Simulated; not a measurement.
# The substitutional impurity Au_Al in Al2O3 (R-3c) at charge −2

One charge state (−2) of a substitutional impurity in Al2O3 (R-3c), run in a cell of 80 host atoms with 1 Al taken out and 1 Au put in.

Calculated with an electronic-structure code; plane-wave PAW DFT, PBEsol; relaxation and single points of a defect supercell at fixed charge in a uniform background.

**1. Starting point**

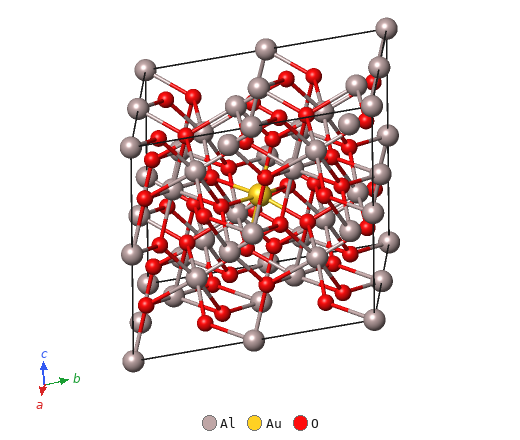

The starting structure, seen slightly off an axis (aluminium light grey, gold yellow, oxygen red). Bonds to atoms that aren't drawn are left out. Some periodic images of atoms are drawn too.

The cell holds 80 atoms: 31 Al, 1 Au and 48 O. Cell: a = 10.278 Å, b = 10.278 Å, c = 10.278 Å, α = 55.3°, β = 55.3°, γ = 55.3°. It derives from Al2O3 (space group R-3c). Nearest the centre at fractional (0.426, 0.426, 0.426): Au2 at 0.00 Å, O49 at 1.86 Å, O20 at 1.86 Å, O26 at 1.86 Å, O47 at 1.97 Å, O25 at 1.97 Å, O18 at 1.97 Å, Al1 at 2.66 Å. The cell carries charge −2.

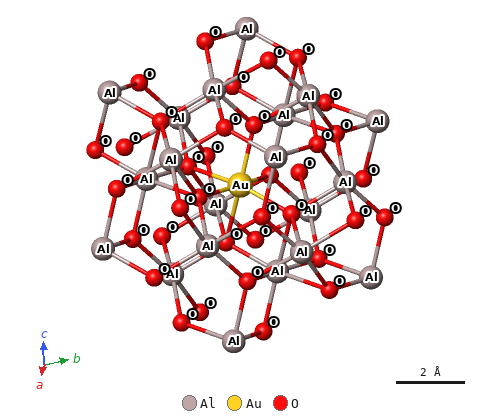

The atoms within 5 Å of the centre.

Known beforehand: the electronic dielectric constant, (3.29, 3.29, 3.26), and the static one, (9.66, 9.66, 11.75), from a response run on this crystal (DFPT, PBEsol) at that run's own cell.

The cell's shortest repeat is 9.5 Å.

**2. Relaxing the atoms, PBEsol**

Random displacements of about 0.05 Å break the site symmetry at the start, so that the relaxation can reach a distorted minimum if there is one. Forces are taken at one point at (¼, ¼, ¼). The cell holds 2 electrons more than the neutral one, with a uniform background that keeps it neutral on the whole.

A first try with fixed occupations did not converge (60 cycles in all, 36 s). This run has a Fermi–Dirac width of 0.01 eV.

qm2.relax_smeared/input.yaml reads:

```yaml
crystal:
  lattice:
    - [4.77330533, 2.75586912, 8.67524507]
    - [-4.77330533, 2.75586912, 8.67524507]
    - [0.0, -5.51173823, 8.67524507]
  atoms:
    - { symbol: Al, position: [0.3239766, 0.3239766, 0.3239766] }
    - { symbol: Au, position: [0.4260234, 0.4260234, 0.4260234] }
    - { symbol: Al, position: [0.0739766, 0.0739766, 0.0739766] }
    - { symbol: Al, position: [0.1760234, 0.1760234, 0.1760234] }
    - { symbol: O, position: [0.22208415, 0.02791585, 0.375] }
    - { symbol: O, position: [0.47208415, 0.125, 0.27791585] }
    - { symbol: O, position: [0.02791585, 0.375, 0.22208415] }
    - { symbol: O, position: [0.375, 0.22208415, 0.02791585] }
    - { symbol: O, position: [0.125, 0.27791585, 0.47208415] }
    - { symbol: O, position: [0.27791585, 0.47208415, 0.125] }
    - { symbol: Al, position: [0.3239766, 0.3239766, 0.8239766] }
    - { symbol: Al, position: [0.4260234, 0.4260234, 0.9260234] }
    - { symbol: Al, position: [0.0739766, 0.0739766, 0.5739766] }
    - { symbol: Al, position: [0.1760234, 0.1760234, 0.6760234] }
    - { symbol: O, position: [0.22208415, 0.02791585, 0.875] }
    - { symbol: O, position: [0.47208415, 0.125, 0.77791585] }
    - { symbol: O, position: [0.02791585, 0.375, 0.72208415] }
    - { symbol: O, position: [0.375, 0.22208415, 0.52791585] }
    - { symbol: O, position: [0.125, 0.27791585, 0.97208415] }
    - { symbol: O, position: [0.27791585, 0.47208415, 0.625] }
    - { symbol: Al, position: [0.3239766, 0.8239766, 0.3239766] }
    - { symbol: Al, position: [0.4260234, 0.9260234, 0.4260234] }
    - { symbol: Al, position: [0.0739766, 0.5739766, 0.0739766] }
    - { symbol: Al, position: [0.1760234, 0.6760234, 0.1760234] }
    - { symbol: O, position: [0.22208415, 0.52791585, 0.375] }
    - { symbol: O, position: [0.47208415, 0.625, 0.27791585] }
    - { symbol: O, position: [0.02791585, 0.875, 0.22208415] }
    - { symbol: O, position: [0.375, 0.72208415, 0.02791585] }
    - { symbol: O, position: [0.125, 0.77791585, 0.47208415] }
    - { symbol: O, position: [0.27791585, 0.97208415, 0.125] }
    - { symbol: Al, position: [0.3239766, 0.8239766, 0.8239766] }
    - { symbol: Al, position: [0.4260234, 0.9260234, 0.9260234] }
    - { symbol: Al, position: [0.0739766, 0.5739766, 0.5739766] }
    - { symbol: Al, position: [0.1760234, 0.6760234, 0.6760234] }
    - { symbol: O, position: [0.22208415, 0.52791585, 0.875] }
    - { symbol: O, position: [0.47208415, 0.625, 0.77791585] }
    - { symbol: O, position: [0.02791585, 0.875, 0.72208415] }
    - { symbol: O, position: [0.375, 0.72208415, 0.52791585] }
    - { symbol: O, position: [0.125, 0.77791585, 0.97208415] }
    - { symbol: O, position: [0.27791585, 0.97208415, 0.625] }
    - { symbol: Al, position: [0.8239766, 0.3239766, 0.3239766] }
    - { symbol: Al, position: [0.9260234, 0.4260234, 0.4260234] }
    - { symbol: Al, position: [0.5739766, 0.0739766, 0.0739766] }
    - { symbol: Al, position: [0.6760234, 0.1760234, 0.1760234] }
    - { symbol: O, position: [0.72208415, 0.02791585, 0.375] }
    - { symbol: O, position: [0.97208415, 0.125, 0.27791585] }
    - { symbol: O, position: [0.52791585, 0.375, 0.22208415] }
    - { symbol: O, position: [0.875, 0.22208415, 0.02791585] }
    - { symbol: O, position: [0.625, 0.27791585, 0.47208415] }
    - { symbol: O, position: [0.77791585, 0.47208415, 0.125] }
    - { symbol: Al, position: [0.8239766, 0.3239766, 0.8239766] }
    - { symbol: Al, position: [0.9260234, 0.4260234, 0.9260234] }
    - { symbol: Al, position: [0.5739766, 0.0739766, 0.5739766] }
    - { symbol: Al, position: [0.6760234, 0.1760234, 0.6760234] }
    - { symbol: O, position: [0.72208415, 0.02791585, 0.875] }
    - { symbol: O, position: [0.97208415, 0.125, 0.77791585] }
    - { symbol: O, position: [0.52791585, 0.375, 0.72208415] }
    - { symbol: O, position: [0.875, 0.22208415, 0.52791585] }
    - { symbol: O, position: [0.625, 0.27791585, 0.97208415] }
    - { symbol: O, position: [0.77791585, 0.47208415, 0.625] }
    - { symbol: Al, position: [0.8239766, 0.8239766, 0.3239766] }
    - { symbol: Al, position: [0.9260234, 0.9260234, 0.4260234] }
    - { symbol: Al, position: [0.5739766, 0.5739766, 0.0739766] }
    - { symbol: Al, position: [0.6760234, 0.6760234, 0.1760234] }
    - { symbol: O, position: [0.72208415, 0.52791585, 0.375] }
    - { symbol: O, position: [0.97208415, 0.625, 0.27791585] }
    - { symbol: O, position: [0.52791585, 0.875, 0.22208415] }
    - { symbol: O, position: [0.875, 0.72208415, 0.02791585] }
    - { symbol: O, position: [0.625, 0.77791585, 0.47208415] }
    - { symbol: O, position: [0.77791585, 0.97208415, 0.125] }
    - { symbol: Al, position: [0.8239766, 0.8239766, 0.8239766] }
    - { symbol: Al, position: [0.9260234, 0.9260234, 0.9260234] }
    - { symbol: Al, position: [0.5739766, 0.5739766, 0.5739766] }
    - { symbol: Al, position: [0.6760234, 0.6760234, 0.6760234] }
    - { symbol: O, position: [0.72208415, 0.52791585, 0.875] }
    - { symbol: O, position: [0.97208415, 0.625, 0.77791585] }
    - { symbol: O, position: [0.52791585, 0.875, 0.72208415] }
    - { symbol: O, position: [0.875, 0.72208415, 0.52791585] }
    - { symbol: O, position: [0.625, 0.77791585, 0.97208415] }
    - { symbol: O, position: [0.77791585, 0.97208415, 0.625] }
  host:
    repeats: [2, 2, 2]
    atoms:
      - { symbol: Al, position: [0.6479532, 0.6479532, 0.6479532] }
      - { symbol: Al, position: [0.8520468, 0.8520468, 0.8520468] }
      # ... 8 more atoms of the perfect host
total_charge: -2
basis:
  ecutwfc: 420
  xc_grid: 2
hamiltonian:
  xc: pbesol
  pseudopotentials: { kind: paw, paw: { folder: soft_1 }, xc_functional: pbe }
kpoints:
  mp_grid: { grid: [1, 1, 1], shift: [0.25, 0.25, 0.25] }
scf:
  occupations: { method: fermi_dirac, width: 0.01 }
  max_iter: 60
output:
  forces: true
  charged_corrections:
    epsilon: [3.29, 3.29, 3.26]
    static_epsilon: [9.66, 9.66, 11.75]
    defect_position: [0.426023, 0.426023, 0.426023]
relax:
  f_tol: 0.02
  max_steps: 80
  random_displacement: { amplitude: 0.05, seed: 2350 }
checkpoint:
  write: "../qm2.relax_smeared.run"
  compress: false
  write_wavefunctions: true
  write_every: 100000
```

Run with:

```sh
$ dft run input.yaml --threads 4 --pin off --max-ram 7536MiB --backend cpu --events-out ev --progress --plain --runs-dir out
```

Numbers of over 12 decimals in the logs are rounded to 6 here.

What it wrote:

```text
[... repeated set-up lines and file paths are left out, and long positions are rounded to six places ...]
Engine: dft, aarch64-unknown-linux-gnu
Pseudopotentials: kind: paw
Pseudopotential: Al, paw, valence charge 3, recommended cutoff 420 eV (normal), soft_1/Al.paw
Pseudopotential: Au, paw, valence charge 19, recommended cutoff 420 eV (normal), soft_1/Au.paw
Pseudopotential: O, paw, valence charge 6, recommended cutoff 420 eV (normal), soft_1/O.paw
Functional definition: PBEsol
  exchange = pbesol_x
  correlation = pbesol_c
Crystal: 80 atoms, lattice volume = 684.717 Å³
Basis set: ecut = 420 eV, 13355 PW (Γ), exchange–correlation on 144×144×144 points (8 copies of the dense FFT grid, shifted against one another)
Bands: 281, of which v1, the nominal top of the filled ones, is band 201 counted from 1 (200 counted from 0)
Symmetry: 1 space group operations
k-points: 1
Non-local potential: Al, projectors of the file, l = 0: 2, l = 1: 2, l = 2: 1
Non-local potential: Au, projectors of the file, l = 0: 3, l = 1: 2, l = 2: 2, l = 3: 1
Non-local potential: O, projectors of the file, l = 0: 2, l = 1: 2, l = 2: 1
PAW form: soft (Blöchl's): semilocal exchange-correlation on the pseudo side does not see the compensation charge
PAW frozen core: Al, regenerated for the run's functional, and the local potential with it (the file was generated under x = pbe(κ = 0.804, μ = 0.219515), c = pbe(β = 0.066725))
PAW frozen core: Au, regenerated for the run's functional, and the local potential with it (the file was generated under x = pbe(κ = 0.804, μ = 0.219515), c = pbe(β = 0.066725))
PAW frozen core: O, regenerated for the run's functional, and the local potential with it (the file was generated under x = pbe(κ = 0.804, μ = 0.219515), c = pbe(β = 0.066725))
PAW one-centre angular grid: Al, 110 points (default); XC on 64 Gauss nodes
PAW one-centre angular grid: Au, 590 points (default); XC on 64 Gauss nodes
PAW one-centre angular grid: O, 110 points (default); XC on 64 Gauss nodes
Initial density: superposition of atomic densities (chi_scale 0.1, normalization cell, long waves kept (reshape's long-wave potential 0.16 eV rms))
Initial wavefunctions: pseudopotential atomic-orbital guess
Functional: x = pbesol(κ = 0.804, μ = 0.123457), c = pbesol(β = 0.046)
SCF iter   1: F=—  HF=-56291.929709 eV  |F-HF|=—  |Δ(HF+E_count)|=         —  Δρ=1.08e-1  dr2=8.08e1  ethr=3.10e-3  ⟨swp⟩=6.0  Hψ=1189  notcnv=0  defer=57
preconditioner: auto → Resta (q_TF=auto, 2.497 Å⁻¹)  ε∞=3.5  [insulator: Δε(μ)=0.443 eV  Ē_g=17.929 eV  σ=0.010 eV  W_gap=1.00  n_scr=174 (ndim 8)  ℏωp=28.2 eV  f_vac=0.000  D(μ)=0.00/eV (n_scr^D=0)  ε∞_Penn≈3.5]
SCF iter   2: F=—  HF=-56273.998455 eV  |F-HF|=—  |Δ(HF+E_count)|=    1.79e1  Δρ=4.98e-2  dr2=1.69e1  ethr=3.10e-3  ⟨swp⟩=3.0  Hψ=542  notcnv=0  defer=71
SCF iter   3: F=—  HF=-56271.292445 eV  |F-HF|=—  |Δ(HF+E_count)|=    2.71e0  Δρ=3.28e-2  dr2=4.67e0  ethr=3.10e-3  ⟨swp⟩=2.0  Hψ=533  notcnv=0  defer=71
SCF iter   4: F=—  HF=-56271.185491 eV  |F-HF|=—  |Δ(HF+E_count)|=   1.07e-1  Δρ=2.86e-2  dr2=4.94e0  ethr=1.16e-3  ⟨swp⟩=2.0  Hψ=533  notcnv=0  defer=71
SCF iter   5: F=—  HF=-56271.376946 eV  |F-HF|=—  |Δ(HF+E_count)|=   1.91e-1  Δρ=2.06e-2  dr2=5.94e0  ethr=1.16e-3  ⟨swp⟩=2.0  Hψ=222  notcnv=0  defer=71
SCF iter   6: F=—  HF=-56271.182143 eV  |F-HF|=—  |Δ(HF+E_count)|=   1.95e-1  Δρ=1.76e-2  dr2=5.09e0  ethr=1.16e-3  ⟨swp⟩=1.0  Hψ=324  notcnv=0  defer=71
SCF iter   7: F=—  HF=-56270.997197 eV  |F-HF|=—  |Δ(HF+E_count)|=   1.85e-1  Δρ=1.64e-2  dr2=4.45e0  ethr=1.16e-3  ⟨swp⟩=1.0  Hψ=210  notcnv=0  defer=71
SCF iter   8: F=—  HF=-56270.750224 eV  |F-HF|=—  |Δ(HF+E_count)|=   2.47e-1  Δρ=1.46e-2  dr2=3.46e0  ethr=1.11e-3  ⟨swp⟩=1.0  Hψ=324  notcnv=0  defer=71
SCF iter   9: F=—  HF=-56271.081093 eV  |F-HF|=—  |Δ(HF+E_count)|=   3.31e-1  Δρ=1.75e-2  dr2=4.86e0  ethr=8.60e-4  ⟨swp⟩=2.0  Hψ=224  notcnv=0  defer=71
SCF iter  10: F=—  HF=-56270.858078 eV  |F-HF|=—  |Δ(HF+E_count)|=   2.23e-1  Δρ=1.98e-2  dr2=4.18e0  ethr=8.60e-4  ⟨swp⟩=1.0  Hψ=324  notcnv=0  defer=71
SCF iter  11: F=—  HF=-56270.657509 eV  |F-HF|=—  |Δ(HF+E_count)|=   2.01e-1  Δρ=1.49e-2  dr2=2.49e0  ethr=8.60e-4  ⟨swp⟩=1.0  Hψ=210  notcnv=0  defer=71
SCF iter  12: F=—  HF=-56270.647936 eV  |F-HF|=—  |Δ(HF+E_count)|=   9.57e-3  Δρ=1.32e-2  dr2=1.56e0  ethr=6.19e-4  ⟨swp⟩=1.0  Hψ=324  notcnv=0  defer=71
SCF iter  13: F=—  HF=-56270.643265 eV  |F-HF|=—  |Δ(HF+E_count)|=   4.67e-3  Δρ=1.19e-2  dr2=1.22e0  ethr=3.89e-4  ⟨swp⟩=1.0  Hψ=210  notcnv=0  defer=71
SCF iter  14: F=—  HF=-56270.666372 eV  |F-HF|=—  |Δ(HF+E_count)|=   2.31e-2  Δρ=1.25e-2  dr2=2.48e0  ethr=3.04e-4  ⟨swp⟩=1.0  Hψ=210  notcnv=0  defer=71
SCF iter  15: F=—  HF=-56270.641353 eV  |F-HF|=—  |Δ(HF+E_count)|=   2.50e-2  Δρ=8.70e-3  dr2=1.22e0  ethr=3.04e-4  ⟨swp⟩=1.0  Hψ=210  notcnv=0  defer=71
SCF iter  16: F=—  HF=-56270.659537 eV  |F-HF|=—  |Δ(HF+E_count)|=   1.82e-2  Δρ=1.30e-2  dr2=2.58e0  ethr=3.04e-4  ⟨swp⟩=1.0  Hψ=210  notcnv=0  defer=71
SCF iter  17: F=—  HF=-56270.629164 eV  |F-HF|=—  |Δ(HF+E_count)|=   3.04e-2  Δρ=1.60e-3  dr2=1.15e-2  ethr=3.04e-4  ⟨swp⟩=1.0  Hψ=324  notcnv=0  defer=71
SCF iter  18: F=—  HF=-56270.628657 eV  |F-HF|=—  |Δ(HF+E_count)|=   5.07e-4  Δρ=7.35e-4  dr2=6.27e-3  ethr=2.85e-6  ⟨swp⟩=1.0  Hψ=210  notcnv=0  defer=71
SCF iter  19: F=—  HF=-56270.628998 eV  |F-HF|=—  |Δ(HF+E_count)|=   3.41e-4  Δρ=4.97e-4  dr2=3.00e-3  ethr=1.56e-6  ⟨swp⟩=1.0  Hψ=210  notcnv=0  defer=71
SCF iter  20: F=—  HF=-56270.628931 eV  |F-HF|=—  |Δ(HF+E_count)|=   6.71e-5  Δρ=7.92e-5  dr2=6.43e-5  ethr=7.46e-7  ⟨swp⟩=1.0  Hψ=210  notcnv=0  defer=71
SCF iter  21: F=—  HF=-56270.628931 eV  |F-HF|=—  |Δ(HF+E_count)|=   1.95e-7  Δρ=9.25e-5  dr2=1.19e-4  ethr=1.60e-8  ⟨swp⟩=2.0  Hψ=211  notcnv=0  defer=71
SCF iter  22: F=—  HF=-56270.628931 eV  |F-HF|=—  |Δ(HF+E_count)|=   8.44e-7  Δρ=6.06e-5  dr2=2.40e-5  ethr=1.60e-8  ⟨swp⟩=2.0  Hψ=211  notcnv=0  defer=71
SCF iter  23: F=-56270.628927 eV  HF=-56270.628930 eV  |F-HF|=2.90e-6  |Δ(HF+E_count)|=   6.54e-7  Δρ=1.71e-5  dr2=3.11e-6  ethr=2.49e-9  ⟨swp⟩=2.0  Hψ=692  notcnv=0
SCF 1 converged in 23 iterations: F = -56270.628927 eV  dr2 = 3.11e-6
  greatest PAW one-centre occupation: 1.000 electrons in one spin orbital (limit 2), on the Au atom at site 1 (counted from 0), in its partial waves of l = 1
relax step   1: F+E_penalty+E_count = -56270.62892697 eV  Δ(F+E_penalty+E_count) = +0.000e0 eV  max|allowed force component| = 1.141e1 eV/Å  Δτ_max = 0.0000 Å  (23 SCF iters, dr2 threshold 1.00e-5 eV, accepted)
[... the SCF cycles and remarks between the steps are left out from here to the last step ...]
relax step   2: F+E_penalty+E_count = -56278.28578032 eV  Δ(F+E_penalty+E_count) = -7.657e0 eV  max|allowed force component| = 5.255e0 eV/Å  Δτ_max = 0.1958 Å  (15 SCF iters, dr2 threshold 1.00e-4 eV, accepted)
relax step   3: F+E_penalty+E_count = -56282.72428728 eV  Δ(F+E_penalty+E_count) = -4.439e0 eV  max|allowed force component| = 1.936e0 eV/Å  Δτ_max = 0.1962 Å  (6 SCF iters, dr2 threshold 1.00e-4 eV, accepted)
relax step   4: F+E_penalty+E_count = -56283.34938625 eV  Δ(F+E_penalty+E_count) = -6.251e-1 eV  max|allowed force component| = 1.224e0 eV/Å  Δτ_max = 0.2000 Å  (5 SCF iters, dr2 threshold 1.00e-4 eV, accepted)
relax step   5: F+E_penalty+E_count = -56283.74339239 eV  Δ(F+E_penalty+E_count) = -3.940e-1 eV  max|allowed force component| = 4.720e-1 eV/Å  Δτ_max = 0.1926 Å  (5 SCF iters, dr2 threshold 1.00e-4 eV, accepted)
relax step   6: F+E_penalty+E_count = -56283.81777918 eV  Δ(F+E_penalty+E_count) = -7.439e-2 eV  max|allowed force component| = 8.612e-2 eV/Å  Δτ_max = 0.1182 Å  (5 SCF iters, dr2 threshold 3.31e-5 eV, accepted)
relax step   7: F+E_penalty+E_count = -56283.82287664 eV  Δ(F+E_penalty+E_count) = -5.097e-3 eV  max|allowed force component| = 1.498e-2 eV/Å  Δτ_max = 0.0100 Å  (5 SCF iters, dr2 threshold 4.64e-7 eV, accepted)
iter 1 solved again at ethr=7.53e-11 eV; its pass at ethr=3.10e-3 eV (dr2=3.03e-7 eV) is discarded
SCF iter   1: F=—  HF=-56283.822864 eV  |F-HF|=—  |Δ(HF+E_count)|=         —  Δρ=7.52e-6  dr2=3.00e-7  ethr=7.53e-11  ⟨swp⟩=1.0  Hψ=783  notcnv=0  defer=76
SCF iter   2: F=-56283.822877 eV  HF=-56283.822877 eV  |F-HF|=8.00e-9  |Δ(HF+E_count)|=   1.28e-5  Δρ=2.81e-6  dr2=5.42e-8  ethr=2.49e-11  ⟨swp⟩=2.0  Hψ=879  notcnv=0
SCF 8 converged in 2 iterations: F = -56283.822877 eV  dr2 = 5.42e-8
relax step   8: F+E_penalty+E_count = -56283.82287676 eV  Δ(F+E_penalty+E_count) = -1.186e-7 eV  max|allowed force component| = 1.494e-2 eV/Å  Δτ_max = 0.0000 Å  (2 SCF iters, accepted)
NSCF: frozen V_eff on 1 k-points
the band table was solved once a step of the walk had ended and its energy, with any forces and stress, was formed, with the checks that follow a solve (1291 applications of the Hamiltonian). They found nothing against the state; [...]
SCF converged after 2 iterations
Free energy (F): -56283.822877 eV
Harris-Foulkes:  -56283.822877 eV  (|F-HF|=8.00e-9)
Internal energy: -56283.822877 eV  (E = F + TS)
E sigma→0 (E₀):  -56283.822877 eV
Fermi energy:    12.121543 eV
--- Per-component energies (eV) ---
  E_band       = 215.288608
  E_kinetic    = 9701.518452
  E_local      = -18659.924637  (includes V_loc(G=0)·N_el)
  E_nonlocal   = 2935.030421
  E_hartree    = 7273.719854
  E_xc         = -4879.402857
  E_vxc        = -5675.376934  (∫ρ·V_xc dr)
  E_paw        = -31323.282534  (= ΣΔE_a)
  E_vpaw       = -2633.437852  (= ΣTr[D̂ρ^β])
  E_aug_tail   = 0.039897  (compensation charges beyond the density's cutoff)
  E_ewald      = -21334.118131
  E_core_change = 2.596658  (= ΣΔE_core)
  E_smearing   = -0.000000  (= −TS)
  E_closure    = -0.000000  (closes the sum)
  E_deformation_potential = -37.642272  (in the stress; not in F)
  Σ components = -56283.822877   (vs F -56283.822877, Δ=0.00e0)
--- Forces (eV/Å), atoms counted from 1 ---
  atom   1  Al    -0.00065730    -0.00332461     0.00152385
  atom   2  Au    -0.00058399    -0.00135181    -0.01205907
  [... 15 atoms left out ...]
  atom  18  O      0.00337848     0.01232404     0.01225642
  [... 1 atom left out ...]
  atom  20  O      0.00509073     0.01218174     0.00418227
  [... 4 atoms left out ...]
  atom  25  O      0.00940112    -0.00976754     0.01327214
  atom  26  O      0.00781264    -0.00936644     0.00351618
  [... 20 atoms left out ...]
  atom  47  O     -0.01245889    -0.00382050     0.01494163
  [... 1 atom left out ...]
  atom  49  O     -0.01311002     0.00098339     0.00426911
  [... 3 atoms left out ...]
  atom  53  Al    -0.00680078    -0.00459039    -0.00226484
  [... 9 atoms left out ...]
  atom  63  Al     0.00756178    -0.00101141    -0.00141670
  [... 17 atoms left out ...]
  max |Σ_I F_I| component: 3.78e-5 eV/Å
--- Charged-cell corrections in eV (Makov–Payne, q = -2.000 e, ε = [9.660, 9.660, 11.750]) ---
  F (periodic)     = -56283.822877  (uncorrected; the corrections below are reported, never added to it)
  E_corr1          = +0.915199  (monopole, q²α_M/2ε̄L, of the cell on which ε is isotropic)
  F Makov-Payne    = -56282.907678  (F + E_corr1; no measured alignment; for a localised charge, not one spread in a band: unchecked)
  no potential alignment in this run, which stands beside a crystal: run the host's input off dft write-host-input, and read the two finished runs by dft place-levels (neither reads a slab, a wire or a sheet, whose cell leaves a vacuum)
--- Band table (eV) ---
  k-point 0: bands = ["-93.0505", "-44.5386", "-44.5382", "-44.4382", [... 273 left out ...] "20.9405", "20.9608", "20.9681", "21.0013"]
--- Relaxed structure (8 steps of the walk, 8 accepted, 0 SCFs on fresh bases) ---
  F+E_penalty+E_count = -56283.82287676 eV   max|allowed force component| = 1.494e-2 eV/Å
  atoms:
    - { symbol: Al, position: [0.330975, 0.330994, 0.330270] }
    - { symbol: Au, position: [0.453116, 0.453096, 0.452373] }
    [... 15 atoms left out ...]
    - { symbol: O, position: [0.373737, 0.202875, 0.531741] }
    [... 1 atom left out ...]
    - { symbol: O, position: [0.235848, 0.473195, 0.666406] }
    [... 4 atoms left out ...]
    - { symbol: O, position: [0.202856, 0.532444, 0.373057] }
    - { symbol: O, position: [0.473162, 0.667136, 0.235163] }
    [... 20 atoms left out ...]
    - { symbol: O, position: [0.532413, 0.373758, 0.202145] }
    [... 1 atom left out ...]
    - { symbol: O, position: [0.667092, 0.235830, 0.472535] }
    [... 3 atoms left out ...]
    - { symbol: Al, position: [0.569551, 0.078859, 0.569336] }
    [... 9 atoms left out ...]
    - { symbol: Al, position: [0.569980, 0.569568, 0.078195] }
    [... 17 atoms left out ...]
```

Run time: 91 s. Hardware: 4 threads of Arm Neoverse V1, shared host; peak memory 1.4 GiB; 5.7 min of CPU time.

[end of part 1 of 2]

[Logs are printed without paths, hosts, clocks, repeated set-up lines and the standing remarks that a program may print on its own settings, such as how far it seeks lower states.]

[Hosts, paths, dates, database ids (printed as entryN), source tags and the programs' standing remarks are cut or masked in the printed files.]

[A defect's name tells the site on which it was built; relaxed atoms can leave that site.]

[For some hosts the program warned that the k-mesh of the response run may be too coarse for force constants and the static dielectric constant; such warnings are not shown here.]
